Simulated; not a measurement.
# Hf_Ca (+2) in a 54-atom cell of CaO (Fm-3m), part 2 of 2

One charge state (+2) of a substitutional impurity in CaO (Fm-3m), run in a cell of 54 host atoms with 1 Ca taken out and 1 Hf put in.

Plane-wave PAW DFT, r2SCAN; relaxation and single points of a defect supercell at fixed charge in a uniform background.

So far: Set-up; Geometry, r2SCAN.

## Step 3: Levels and charges at this geometry

Level of this step: plane-wave PAW DFT, r2SCAN; single point of a charged defect supercell on the structure relaxed with r2SCAN; PAW set soft_1.

Defect states can disperse in a cell of this size, so the energy is taken again at a 2×2×2 shifted mesh, on the relaxed structure. This run also reports how far each state near the gap is spread.

The sampling is now a 2×2×2 shifted mesh.

Input file qp2.point/input.yaml:

```yaml
crystal:
  checkpoint: "../qp2.relax.run"
  host: checkpoint
total_charge: 2
basis:
  ecutwfc: 500
  xc_grid: 2
hamiltonian:
  xc: r2scan
  pseudopotentials: { kind: paw, paw: { folder: soft_1 } }
kpoints:
  mp_grid: { grid: [2, 2, 2], shift: [0.5, 0.5, 0.5] }
scf:
  occupations: { method: fermi_dirac, width: 0.01 }
  max_iter: 60
output:
  forces: true
  eigenvalues: true
  charged_corrections:
    epsilon: 3.85
    static_epsilon: 16.67
    defect_position: [0.666667, 0.666667, 0.333333]
  eigenstates: { localisation: true }
  populations: true
checkpoint:
  read: "../qp2.relax.run"
  write: "../qp2.point.run"
  compress: false
  write_wavefunctions: false
  write_every: 100000
```

The run is started by

```bash
> dft run input.yaml --threads 4 --pin off --max-ram 15073MiB --backend cpu --events-out ev --progress --plain --runs-dir out
```

Numbers of over 12 decimals in the logs are rounded to 6 here.

Log:

```text
[...]
crystal.checkpoint: the structure is that of <dir>, a `relax` run, at its step 5: its result, under r2scan at a charge of 2 e; 54 atoms read, 0 with a starting moment; crystal.structure_sha256 for this input is
[...]
Crystal: 54 atoms, lattice volume = 744.345 Å³
Basis set: ecut = 500 eV, 18883 PW (Γ), exchange–correlation on 150×150×150 points (8 copies of the dense FFT grid, shifted against one another)
Bands: 277, of which v1, the nominal top of the filled ones, is band 223 counted from 1 (222 counted from 0)
Symmetry: 1 space group operations
[...]
k-points: 4 of 8 (time reversal used)
[...]
SCF iter   6: F=-78574.371807 eV  HF=-78574.371807 eV  |F-HF|=1.39e-8  |Δ(HF+E_count)|=   3.93e-8  Δρ=2.92e-6  dr2=5.33e-8  dr2_τ=6.54e-9  ethr=2.24e-11  ⟨swp⟩=18.2  Hψ=6614  notcnv=0
SCF 1 converged in 6 iterations: F = -78574.371807 eV  dr2 = 5.33e-8
[...]
SCF converged after 6 iterations
Free energy (F): -78574.371807 eV
[...]
Internal energy: -78574.371807 eV  (E = F + TS)
E sigma→0 (E₀):  -78574.371807 eV
Fermi energy:    9.842081 eV
[...]
--- Forces (eV/Å), atoms counted from 1 ---
  atom   1  Ca     0.00070011     0.00080740    -0.00755438
  atom   2  O      0.00502966     0.00419747    -0.00161296
  [... 18 atoms left out ...]
  atom  21  Ca    -0.00788383     0.00825109     0.00155461
  [... 6 atoms left out ...]
  atom  28  O     -0.00334393    -0.00085985    -0.02024838
  [... 3 atoms left out ...]
  atom  32  O     -0.00111554    -0.02183101    -0.00167297
  atom  33  Ca     0.00320929     0.01002959     0.01024966
  atom  34  O      0.02233270     0.00275022     0.00391161
  atom  35  Ca    -0.00829281     0.00018210     0.00747906
  [... 8 atoms left out ...]
  atom  44  O     -0.02100327    -0.00194924    -0.00381591
  [... 1 atom left out ...]
  atom  46  O      0.00269066     0.02291467     0.00223551
  [... 3 atoms left out ...]
  atom  50  O      0.00435098     0.00116329     0.02325137
  atom  51  Hf    -0.00076041     0.00107060    -0.00035974
  [... 3 atoms left out ...]
  max |Σ_I F_I| component: 1.05e-2 eV/Å
--- Charged-cell corrections in eV (Makov–Payne, q = +2.000 e, ε = 3.850 of the electrons, 16.670 with the ions) ---
[...]
E_corr1          = +2.383980  (monopole, q²α_M/2εL)
  F Makov-Payne    = n/a  (the rows are of the electrons' constant alone; dft place-levels tells what screens the charge)
[...]
--- Band table (eV) ---
[...]
[... further k-points left out ...]
--- Löwdin populations: 54 sites ---
  site symbol       q [e]
     0     Ca      8.3300
     1      O      7.3589
  [... 18 atoms left out ...]
    20     Ca      8.3235
  [... 6 atoms left out ...]
    27      O      7.1376
  [... 3 atoms left out ...]
    31      O      7.1374
    32     Ca      8.3235
    33      O      7.1373
    34     Ca      8.3235
  [... 8 atoms left out ...]
    43      O      7.1375
  [... 1 atom left out ...]
    45      O      7.1375
  [... 3 atoms left out ...]
    49      O      7.1373
    50     Hf     24.7045
  [... 3 atoms left out ...]
  spilling = 0.016585 (of n_electrons = 446.000000)
```

Wall time 80 s (4 threads of Arm Neoverse V2, shared host); peak memory 4.9 GiB.

The column dr2 measures how far the density is from self-consistency, as an energy; F and HF (Harris–Foulkes) agree once it is small.

Under r2SCAN at a 2×2×2 shifted mesh the largest force component on this structure is 0.02 eV/Å.

States next to the filling edge at the first k-point, on the run's own zero (eigenstates.tsv). The participation number counts the atoms that a state is spread over, of 54; bands count from 0.

```
spin  band  energy (eV)  occupation  participation  largest share on  share
both   217        7.371        2.00           16.9               O26   0.12
both   218        7.372        2.00           16.9               O52   0.12
both   219        7.387        2.00           18.2               O30   0.08
both   220        7.491        2.00           21.8                O8   0.07
both   221        7.627        2.00           22.5               O26   0.06
both   222        7.627        2.00           22.5               O26   0.06
both   223       12.261        0.00           38.0              Hf51   0.08
both   224       12.261        0.00           38.0              Hf51   0.08
both   225       12.307        0.00           36.2              Hf51   0.09
both   226       12.788        0.00           43.4               Ca5   0.03
both   227       12.844        0.00           43.3              Hf51   0.04
```

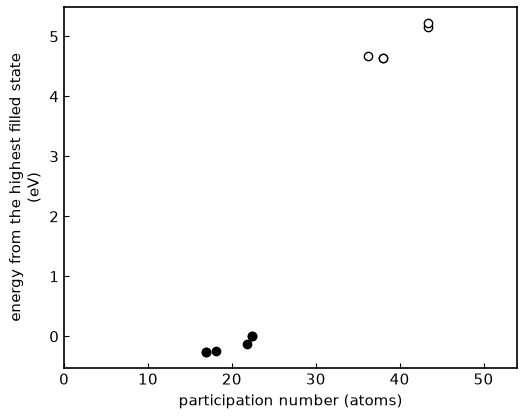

States next to the filling edge at the first k-point: energy against spread. Filled marks are occupied, open marks empty.

Under r2SCAN at the first k-point of a 2×2×2 shifted mesh, the highest filled state is spread over 22 of 54 atoms, and the lowest empty one, 4.63 eV above it, is spread over 38 of 54 atoms.

Löwdin populations of the atoms near the centre, and their excess over far atoms of the same element, which can also hold differences between inequivalent host sites (the log counts sites from 0):

```
atom  distance from the centre (Å)  electrons  excess
Hf51                          0.00     24.705       -
 O28                          2.14      7.138  -0.221
 O32                          2.14      7.137  -0.221
 O34                          2.14      7.137  -0.221
 O44                          2.14      7.138  -0.221
 O46                          2.14      7.137  -0.221
 O50                          2.15      7.137  -0.221
Ca35                          3.41      8.324  -0.009
```

From the caveats of place-levels on the r2SCAN run of this state at a 2×2×2 shifted mesh, each cut to its opening words:

- charge +2: it parts from the run at its places by a charge that spreads by about 3.7 Å along one vector (1.4 Å or more is wide), by its potential at epsilon 3.85, taken [...]
- charge +2: its alignment with the host at atomic sites is doubtful: the cell is too small to show whether the defect's potential has decayed: take a larger one

## Step 4: Outcome

| Property | Result |
| --- | --- |
| charge | +2 |
| total moment | none, the run has no spin polarisation |
| energy gained in the first finished relaxation of this state as set up | 3.80 eV, from the randomly displaced start |
| largest displacement from the ideal sites | 0.25 Å |
| neighbours of Hf51 | O 2.14, O 2.14, O 2.14, O 2.14, O 2.14, O 2.14 Å |
| move of Hf51 off its site | 0.00 Å |
| highest filled state at the first k-point | spread over 22 of 54 atoms |
| lowest empty state at the first k-point | 4.63 eV above it, spread over 38 of 54 atoms |

What this shows: At charge +2 the cell relaxes by 3.80 eV from its start (a figure that depends in part on that start) in its first finished relaxation; after the last one (r2SCAN) atoms stand up to 0.25 Å from the ideal sites; at the first k-point the highest filled state is spread over 22 of 54 atoms and the lowest empty one lies 4.63 eV above it. place-levels (r2SCAN) holds charge +2 at 0 μB, and puts (+2/+1) at 4.01 eV above the valence top, with a gap of 4.20 eV. The energy fell by 3.801 eV from the randomly displaced start; against the sites as typed, O50 ends farthest off, by 0.25 Å. Against a neutral run at the same places, place-levels reads the difference in charge as wide (3.66 Å where it is widest against the cell, wide from 1.44 Å); the carrier so read can be that of either run. Keep in mind: r2SCAN makes the gap too small and tends to spread out bound carriers; spin–orbit coupling, which can matter with heavy atoms, is left out.

[Logs are printed without paths, hosts, clocks, repeated set-up lines and the standing remarks that a program may print on its own settings, such as how far it seeks lower states.]

[Hosts, paths, dates, database ids (printed as entryN), source tags and the programs' standing remarks are cut or masked in the printed files.]

[A defect's name tells the site on which it was built; relaxed atoms can leave that site.]

[For some hosts the program warned that the k-mesh of the response run may be too coarse for force constants and the static dielectric constant; such warnings are not shown here.]
